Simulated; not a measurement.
**BGeH₄ (doublet): correlated methods under varied settings at distance Ge1–B2 = 2.130 Å**

What do other methods and options give for BGeH₄ (doublet) at this geometry, and how long do they take?

Method: the settings change from run to run; program: unnamed code, Gaussian basis.

19 further runs of the same task are left out: 1 for a mislabelled method, 15 that didn't finish, 3 set aside as unsound or not needed.

### Step 1. What is computed

The geometry derives from a PBE0/def2-TZVP stationary point (not a proven minimum). One bond is set to the value named and the two fragments are kept rigid. No spin-orbit coupling is included. The filled d shell of Ge may be among the frozen orbitals whatever the setting's name suggests; the logs give the count.

6 atoms, charge 0, spin multiplicity 2.

Atoms are counted from 1 here; the program's logs count them from 0.

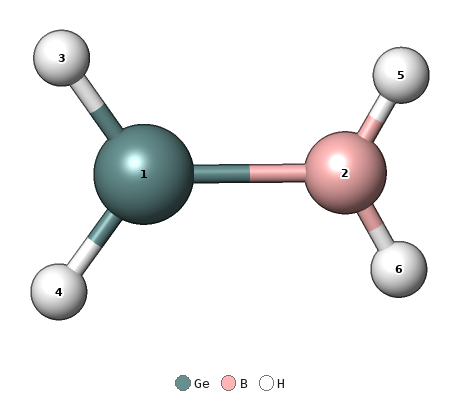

The structure; germanium teal, boron pink, hydrogen white; atoms are numbered from 1 in the order of the file.

Geometry (Å):

```xyz
6
BGeH4
Ge    0.0000    0.0000    0.3053
B     0.0000    0.0000   -1.8247
H     0.0000    1.2553    1.1899
H     0.0000   -1.2553    1.1899
H     0.0000    1.0424   -2.4041
H     0.0000   -1.0424   -2.4041
```

### Step 2. HF/cc-pVDZ

File in.yaml:

```yaml
crystal:
  periodic: [false, false, false]
  atoms:
    - {symbol: Ge, position_ang: [0.000000, 0.000000, 0.305271]}
    - {symbol: B, position_ang: [0.000000, 0.000000, -1.824729]}
    - {symbol: H, position_ang: [0.000000, 1.255258, 1.189918]}
    - {symbol: H, position_ang: [0.000000, -1.255258, 1.189918]}
    - {symbol: H, position_ang: [0.000000, 1.042369, -2.404138]}
    - {symbol: H, position_ang: [0.000000, -1.042369, -2.404138]}
basis:
  gaussian: {orbitals: cc-pVDZ}
magnetization: {spin_polarized: true, initial_magnetization: 1}
hamiltonian: {xc: hf}
output: {forces: true, orbitals: {seedname: orbitals}}
```

Run with:

```sh
dft run in.yaml --threads 1 --pin off --events-out ev --progress --plain --max-ram 2393MiB
```

What it wrote:

```text
Functional definition: HF
  name "HF"
  cite "Fock, Z. Phys. 61, 126 (1930) doi:10.1007/BF01340294"
  parent pbe
  exchange = exact_x
  correlation = 0
630 factors; integrals over basis functions are off by at most 1.1e-3 eV
mean field evaluation 1: about -57204.9016 eV, gradient 9.5e0 eV
mean field evaluation 2: about -57204.9236 eV, gradient 9.6e0 eV
mean field evaluation 4: about -57206.0001 eV, gradient 1.2e0 eV
mean field evaluation 8: about -57206.0653 eV, gradient 1.0e-1 eV
mean field -57206.06567568 eV, -2102.2841379171 hartree, gradient 1.1e-5 eV, S^2 0.762783; 0 other end points of the search recorded, 0 dependent functions left out
the calculation of the forces begins
reference -57206.06567568 eV, -2102.2841379171 hartree; 21, 20 occupied and 40, 41 virtual orbitals, 630 factors
Total energy: -57206.06567568 eV, -2102.2841379171 hartree
Atom 0 at     0.000000     0.000000     0.305271 Å, force    -0.000000     0.000000    -1.274964 eV/Å
Atom 1 at     0.000000     0.000000    -1.824729 Å, force     0.000000    -0.000000     1.562435 eV/Å
Atom 2 at     0.000000     1.255258     1.189918 Å, force     0.000000    -0.017156    -0.159317 eV/Å
Atom 3 at     0.000000    -1.255258     1.189918 Å, force     0.000000     0.017156    -0.159317 eV/Å
Atom 4 at     0.000000     1.042369    -2.404138 Å, force    -0.000000     0.067230     0.015582 eV/Å
Atom 5 at     0.000000    -1.042369    -2.404138 Å, force    -0.000000    -0.067230     0.015582 eV/Å
Dipole moment:    -0.000000     0.000000    -0.006409 e Å
```

Run time: 1.5 s. Hardware: 1 thread of Arm Neoverse V1, shared host.

From the report: ⟨S²⟩ of the determinant 0.763 (pure doublet: 0.75).

### Step 3. BCCD(T) on UHF/cc-pVDZ

Changes to in.yaml since step 2:

```diff
@@ -12,3 +12,3 @@
 magnetization: {spin_polarized: true, initial_magnetization: 1}
-hamiltonian: {xc: hf}
-output: {forces: true, orbitals: {seedname: orbitals}}
+correlation: {method: bccd_t, electrons: outside_noble_gas}
+output: {forces: true}
```

Same command.

What it wrote (excerpt; [...] marks lines left out):

```text
Functional definition: HF
  name "HF"
  cite "Fock, Z. Phys. 61, 126 (1930) doi:10.1007/BF01340294"
  parent pbe
[...]
630 factors; integrals over basis functions are off by at most 1.1e-3 eV
[...]
mean field -57206.06567568 eV, -2102.2841379171 hartree, gradient 5.3e-6 eV, S^2 0.762783; 0 other end points of the search recorded, 0 dependent functions left out
15 core orbitals not correlated: weight in the atoms' cores, before any rotation towards them, 0.999 or more for the frozen orbitals, at most 0.000 for the correlated occupied ones
reference -57206.06567568 eV, -2102.2841379171 hartree; 6, 5 occupied and 40, 41 virtual orbitals, 630 factors
second order -4.58625076 eV of doubles, -0.00000000 eV of singles
cycle   1  -5.39138147 eV  change   -8.1e-1 eV  update   7.0e-2
[...]
cycle  13  -5.67651701 eV  change    4.1e-7 eV  update   8.4e-7
perturbative correction -0.15640195 eV, -0.0057476657 hartree
[...]
Total energy: -57211.89859464 eV, -2102.4984937352 hartree
Atom 0 at     0.000000     0.000000     0.305271 Å, force    -0.000000    -0.000000    -1.592057 eV/Å
Atom 1 at     0.000000     0.000000    -1.824729 Å, force     0.000000    -0.000000     1.758188 eV/Å
Atom 2 at     0.000000     1.255258     1.189918 Å, force     0.000000     0.160640     0.026913 eV/Å
Atom 3 at     0.000000    -1.255258     1.189918 Å, force     0.000000    -0.160640     0.026913 eV/Å
Atom 4 at     0.000000     1.042369    -2.404138 Å, force    -0.000000     0.356085    -0.109979 eV/Å
Atom 5 at     0.000000    -1.042369    -2.404138 Å, force    -0.000000    -0.356085    -0.109979 eV/Å
Dipole moment:    -0.000000     0.000000     0.116878 e Å
```

Run time: 9.5 s. Hardware: 1 thread of Arm Neoverse V1, shared host.

From the report: ⟨S²⟩ of the determinant 0.763 (pure doublet: 0.75); correlation -5.8329 eV; largest double amplitude 0.04.

### Step 4. BCCD on ROHF/6-31G*

Changes to in.yaml since step 3:

```diff
@@ -10,5 +10,7 @@
 basis:
-  gaussian: {orbitals: cc-pVDZ}
-magnetization: {spin_polarized: true, initial_magnetization: 1}
-correlation: {method: bccd_t, electrons: outside_noble_gas}
+  gaussian: {orbitals: "6-31G*", point_charges: [{charge: 0.50, position_ang: [3.994, -0.831, -0.599]}]}
+magnetization: {spin_polarized: false, initial_magnetization: 1}
+hamiltonian: {pseudopotentials: {relativity: scalar}}
+correlation: {method: bccd, electrons: outside_noble_gas, diis_vectors: 4}
+scf: {omitted_lower_state_checks: [cluster_reference]}
 output: {forces: true}
```

The command is unchanged.

What it wrote (excerpt; [...] marks lines left out):

```text
Functional definition: HF
  name "HF"
  cite "Fock, Z. Phys. 61, 126 (1930) doi:10.1007/BF01340294"
  parent pbe
[...]
576 factors; integrals over basis functions are off by at most 7.5e-4 eV
[...]
mean field -57672.56587093 eV, -2119.4277038874 hartree, gradient 1.1e-6 eV, S^2 0.750000; 0 other end points of the search recorded, 0 dependent functions left out
15 core orbitals not correlated: weight in the atoms' cores, before any rotation towards them, 0.999 or more for the frozen orbitals, at most 0.000 for the correlated occupied ones
reference -57672.56587093 eV, -2119.4277038874 hartree; 6, 5 occupied and 37, 38 virtual orbitals, 576 factors
second order -3.92847539 eV of doubles, -0.03973399 eV of singles
cycle   1  -4.63672999 eV  change   -6.7e-1 eV  update   7.0e-2
[...]
cycle  14  -4.89498053 eV  change   -3.1e-7 eV  update   1.6e-6
[...]
Total energy: -57677.46085146 eV, -2119.6075911039 hartree
Relativity: scalar
Atom 0 at     0.000000     0.000000     0.305271 Å, force     0.083442     0.037309    -1.696227 eV/Å
Atom 1 at     0.000000     0.000000    -1.824729 Å, force    -0.088979     0.011444     1.476869 eV/Å
Atom 2 at     0.000000     1.255258     1.189918 Å, force    -0.009371     0.211894     0.030015 eV/Å
Atom 3 at     0.000000    -1.255258     1.189918 Å, force    -0.013731    -0.246026     0.041684 eV/Å
Atom 4 at     0.000000     1.042369    -2.404138 Å, force     0.025360     0.034531     0.077535 eV/Å
Atom 5 at     0.000000    -1.042369    -2.404138 Å, force     0.033086    -0.054708     0.060686 eV/Å
Dipole moment:    -0.135065     0.025506     0.057372 e Å
Checks for a lower state left out: cluster_reference
```

Wall time 6.5 s (1 thread of Arm Neoverse V1, shared host).

From the report: correlation -4.8950 eV; largest double amplitude 0.04.

### Step 5. MP2 on ROHF/cc-pVDZ

File in.yaml:

```yaml
crystal:
  periodic: [false, false, false]
  atoms:
    - {symbol: Ge, position_ang: [0.000000, 0.000000, 0.305271]}
    - {symbol: B, position_ang: [0.000000, 0.000000, -1.824729]}
    - {symbol: H, position_ang: [0.000000, 1.255258, 1.189918]}
    - {symbol: H, position_ang: [0.000000, -1.255258, 1.189918]}
    - {symbol: H, position_ang: [0.000000, 1.042369, -2.404138]}
    - {symbol: H, position_ang: [0.000000, -1.042369, -2.404138]}
basis:
  gaussian: {orbitals: cc-pVDZ}
magnetization: {spin_polarized: false, initial_magnetization: 1}
correlation: {method: mp2, electrons: outside_noble_gas}
```

Same command.

What it wrote:

```text
Functional definition: HF
  name "HF"
  cite "Fock, Z. Phys. 61, 126 (1930) doi:10.1007/BF01340294"
  parent pbe
  exchange = exact_x
  correlation = 0
630 factors; integrals over basis functions are off by at most 1.1e-3 eV
mean field evaluation 1: about -57204.9020 eV, gradient 1.3e1 eV
mean field evaluation 2: about -57204.9235 eV, gradient 1.3e1 eV
mean field evaluation 4: about -57205.9559 eV, gradient 1.4e0 eV
mean field evaluation 8: about -57205.9853 eV, gradient 2.7e-1 eV
mean field -57205.98701855 eV, -2102.2812473210 hartree, gradient 8.6e-6 eV, S^2 0.750000; 0 other end points of the search recorded, 0 dependent functions left out
mean field evaluation 16: about -57205.8710 eV, gradient 3.3e0 eV
15 core orbitals not correlated: weight in the atoms' cores, before any rotation towards them, 0.999 or more for the frozen orbitals, at most 0.000 for the correlated occupied ones
reference -57205.98701855 eV, -2102.2812473210 hartree; 6, 5 occupied and 40, 41 virtual orbitals, 630 factors
second order -4.63711417 eV of doubles, -0.04088291 eV of singles
Total energy: -57210.66501563 eV, -2102.4531605429 hartree
```

Run time: 1.2 s. Hardware: 1 thread of Arm Neoverse V1, shared host.

### Step 6. CCSD/cc-pVDZ

Changes to in.yaml since step 5:

```diff
@@ -10,4 +10,6 @@
 basis:
-  gaussian: {orbitals: cc-pVDZ}
-magnetization: {spin_polarized: false, initial_magnetization: 1}
-correlation: {method: mp2, electrons: outside_noble_gas}
+  gaussian: {orbitals: cc-pVDZ, fitting: {mean_field: def2-universal-jkfit}, point_charges: [{charge: -1.00, position_ang: [3.031, -0.108, 0.738]}]}
+magnetization: {spin_polarized: true, initial_magnetization: 1}
+hamiltonian: {xc: {name: r2SCAN}}
+correlation: {method: ccsd, electrons: outside_noble_gas}
+scf: {lower_state_search: off}
```

The command is unchanged.

What it wrote (excerpt; [...] marks lines left out):

```text
Functional definition: r2SCAN
  name "r2SCAN"
  cite "Furness, Kaplan, Ning, Perdew & Sun, J. Phys. Chem. Lett. 11, 8208 (2020) doi:10.1021/acs.jpclett.0c02405"
  cite "Furness, Kaplan, Ning, Perdew & Sun, J. Phys. Chem. Lett. 11, 9248 (2020) doi:10.1021/acs.jpclett.0c03077"
  parent r2scan
[...]
413 factors; integrals over basis functions are off by at most 3.5e-1 eV
[...]
mean field -57256.41599566 eV, -2104.1344780478 hartree, gradient 5.1e-6 eV, S^2 0.755279; 0 other end points of the search recorded, 0 dependent functions left out
15 core orbitals not correlated: weight in the atoms' cores, before any rotation towards them, 0.999 or more for the frozen orbitals, at most 0.000 for the correlated occupied ones
reference -57205.94973836 eV, -2102.2798772994 hartree; 6, 5 occupied and 40, 41 virtual orbitals, 413 factors
second order -4.91796879 eV of doubles, -0.26724884 eV of singles
cycle   1  -5.84784562 eV  change   -6.7e-1 eV  update   6.0e-2
[...]
cycle  10  -6.09782685 eV  change   -1.6e-6 eV  update   1.1e-5
Total energy: -57212.04756521 eV, -2102.5039683030 hartree
Checks for a lower state left out: stability, starts, cluster_reference, orbital_swaps, neighbouring_geometries, increment
```

It took 4 s on 1 thread of Arm Neoverse V1, shared host.

From the report: ⟨S²⟩ of the determinant 0.755 (pure doublet: 0.75); correlation -6.0978 eV; T1 0.021; largest double amplitude 0.05. The orbitals are Kohn-Sham ones, so correlation energy and T1 don't compare with those on Hartree-Fock orbitals.

### Step 7. BCCD on UHF/def2-SVP

Changes to in.yaml since step 6:

```diff
@@ -10,6 +10,5 @@
 basis:
-  gaussian: {orbitals: cc-pVDZ, fitting: {mean_field: def2-universal-jkfit}, point_charges: [{charge: -1.00, position_ang: [3.031, -0.108, 0.738]}]}
+  gaussian: {orbitals: def2-SVP, point_charges: [{charge: -0.50, position_ang: [2.844, -0.208, -0.090]}]}
 magnetization: {spin_polarized: true, initial_magnetization: 1}
-hamiltonian: {xc: {name: r2SCAN}}
-correlation: {method: ccsd, electrons: outside_noble_gas}
-scf: {lower_state_search: off}
+correlation: {method: bccd, electrons: outside_noble_gas}
+output: {forces: true}
```

The command is unchanged.

What it wrote (excerpt; [...] marks lines left out):

```text
Functional definition: HF
  name "HF"
  cite "Fock, Z. Phys. 61, 126 (1930) doi:10.1007/BF01340294"
  parent pbe
[...]
670 factors; integrals over basis functions are off by at most 1.2e-3 eV
[...]
mean field -57199.40127906 eV, -2102.0392258587 hartree, gradient 1.6e-6 eV, S^2 0.762257; 1 other end points of the search recorded, 0 dependent functions left out
determinant -57199.40127906 eV, -2102.0392258587 hartree, with singles and doubles -57205.07481737 eV, -2102.2477245461 hartree
determinant -57196.05561163 eV, -2101.9162748483 hartree, with singles and doubles -57201.98839605 eV, -2102.1343006545 hartree
15 core orbitals not correlated: weight in the atoms' cores, before any rotation towards them, 0.999 or more for the frozen orbitals, at most 0.000 for the correlated occupied ones
reference -57199.40127906 eV, -2102.0392258587 hartree; 6, 5 occupied and 45, 46 virtual orbitals, 670 factors
second order -4.60691846 eV of doubles, -0.00000000 eV of singles
cycle   1  -5.66890135 eV  change    4.6e-3 eV  update   9.1e-3
[...]
cycle  12  -5.66552589 eV  change   -3.3e-7 eV  update   6.5e-7
[...]
Total energy: -57205.06680495 eV, -2102.2474300950 hartree
Atom 0 at     0.000000     0.000000     0.305271 Å, force     0.179098    -0.059234    -1.959359 eV/Å
Atom 1 at     0.000000     0.000000    -1.824729 Å, force     0.090358     0.002828     2.118477 eV/Å
Atom 2 at     0.000000     1.255258     1.189918 Å, force     0.042720     0.088173     0.001531 eV/Å
Atom 3 at     0.000000    -1.255258     1.189918 Å, force     0.036733    -0.062495    -0.008133 eV/Å
Atom 4 at     0.000000     1.042369    -2.404138 Å, force    -0.042279     0.293533    -0.119363 eV/Å
Atom 5 at     0.000000    -1.042369    -2.404138 Å, force    -0.044268    -0.285364    -0.109110 eV/Å
Dipole moment:     0.244295    -0.015037     0.194730 e Å
```

It took 12 s on 1 thread of Arm Neoverse V1, shared host; peak memory 0.32 GiB.

From the report: ⟨S²⟩ of the determinant 0.762 (pure doublet: 0.75); correlation -5.6655 eV; largest double amplitude 0.04.

### Step 8. CCSD/STO-3G

Changes to in.yaml since step 7:

```diff
@@ -10,5 +10,5 @@
 basis:
-  gaussian: {orbitals: def2-SVP, point_charges: [{charge: -0.50, position_ang: [2.844, -0.208, -0.090]}]}
+  gaussian: {orbitals: STO-3G}
 magnetization: {spin_polarized: true, initial_magnetization: 1}
-correlation: {method: bccd, electrons: outside_noble_gas}
-output: {forces: true}
+hamiltonian: {xc: {name: r2SCAN}}
+correlation: {method: ccsd, electrons: valence}
```

The command is unchanged.

What it wrote (excerpt; [...] marks lines left out):

```text
Functional definition: r2SCAN
  name "r2SCAN"
  cite "Furness, Kaplan, Ning, Perdew & Sun, J. Phys. Chem. Lett. 11, 8208 (2020) doi:10.1021/acs.jpclett.0c02405"
  cite "Furness, Kaplan, Ning, Perdew & Sun, J. Phys. Chem. Lett. 11, 9248 (2020) doi:10.1021/acs.jpclett.0c03077"
  parent r2scan
[...]
293 factors; integrals over basis functions are off by at most 8.2e-5 eV
[...]
mean field -56598.39665586 eV, -2079.9527133316 hartree, gradient 2.3e-6 eV, S^2 0.754782; 7 other end points of the search recorded, 0 dependent functions left out
10 core orbitals not correlated: weight in the atoms' cores, before any rotation towards them, 0.999 or more for the frozen orbitals, at most 0.000 for the correlated occupied ones
reference -56554.13184742 eV, -2078.3260116254 hartree; 11, 10 occupied and 6, 7 virtual orbitals, 293 factors
second order -2.26541286 eV of doubles, -0.90636112 eV of singles
cycle   1  -3.36487155 eV  change   -2.6e-1 eV  update   9.0e-2
[...]
cycle  11  -3.85930202 eV  change   -3.1e-6 eV  update   1.1e-5
Total energy: -56557.99114944 eV, -2078.4678383586 hartree
```

It took 15 s on 1 thread of Arm Neoverse V1, shared host.

From the report: ⟨S²⟩ of the determinant 0.755 (pure doublet: 0.75); correlation -3.8593 eV; T1 0.035; largest double amplitude 0.06. The orbitals are Kohn-Sham ones, so correlation energy and T1 don't compare with those on Hartree-Fock orbitals.

### Step 9. CCSD(T)/cc-pVDZ

Changes to in.yaml since step 8:

```diff
@@ -10,5 +10,6 @@
 basis:
-  gaussian: {orbitals: STO-3G}
-magnetization: {spin_polarized: true, initial_magnetization: 1}
-hamiltonian: {xc: {name: r2SCAN}}
-correlation: {method: ccsd, electrons: valence}
+  gaussian: {orbitals: cc-pVDZ}
+magnetization: {spin_polarized: false, initial_magnetization: 1}
+hamiltonian: {xc: {name: B3LYP}}
+correlation: {method: ccsd_t, electrons: valence}
+output: {forces: true}
```

Same command.

What it wrote (excerpt; [...] marks lines left out):

```text
Functional definition: B3LYP
  name "B3LYP"
  cite "Stephens, Devlin, Chabalowski & Frisch, J. Phys. Chem. 98, 11623 (1994) doi:10.1021/j100096a001"
  cite "Becke, Phys. Rev. A 38, 3098 (1988) doi:10.1103/PhysRevA.38.3098"
  cite "Lee, Yang & Parr, Phys. Rev. B 37, 785 (1988) doi:10.1103/PhysRevB.37.785"
  cite "Vosko, Wilk & Nusair, Can. J. Phys. 58, 1200 (1980) doi:10.1139/p80-159"
[...]
630 factors; integrals over basis functions are off by at most 1.1e-3 eV
[...]
mean field -57258.24376775 eV, -2104.2016474331 hartree, gradient 2.6e-6 eV, S^2 0.750000; 0 other end points of the search recorded, 0 dependent functions left out
10 core orbitals not correlated: weight in the atoms' cores, before any rotation towards them, 1.000 or more for the frozen orbitals, at most 0.000 for the correlated occupied ones
reference -57205.50168162 eV, -2102.2634115178 hartree; 11, 10 occupied and 40, 41 virtual orbitals, 630 factors
second order -5.54622664 eV of doubles, -0.39044575 eV of singles
cycle   1  -6.44807242 eV  change   -5.2e-1 eV  update   6.5e-2
[...]
cycle  12  -6.72699025 eV  change    2.6e-7 eV  update   7.3e-7
perturbative correction -0.20664321 eV, -0.0075939980 hartree
[...]
Total energy: -57212.43531508 eV, -2102.5182178477 hartree
Atom 0 at     0.000000     0.000000     0.305271 Å, force    -0.000000    -0.000000    -1.553525 eV/Å
Atom 1 at     0.000000     0.000000    -1.824729 Å, force     0.000000     0.000000     1.831490 eV/Å
Atom 2 at     0.000000     1.255258     1.189918 Å, force     0.000000     0.072193    -0.034920 eV/Å
Atom 3 at     0.000000    -1.255258     1.189918 Å, force    -0.000000    -0.072193    -0.034920 eV/Å
Atom 4 at     0.000000     1.042369    -2.404138 Å, force    -0.000000     0.353776    -0.104062 eV/Å
Atom 5 at     0.000000    -1.042369    -2.404138 Å, force    -0.000000    -0.353776    -0.104062 eV/Å
Dipole moment:     0.000000     0.000000     0.111253 e Å
```

It took 25 s on 1 thread of Arm Neoverse V1, shared host.

From the report: correlation -6.9336 eV; T1 0.016; largest double amplitude 0.04. The orbitals are Kohn-Sham ones, so correlation energy and T1 don't compare with those on Hartree-Fock orbitals.

(Part 1 of 2 ends here.)
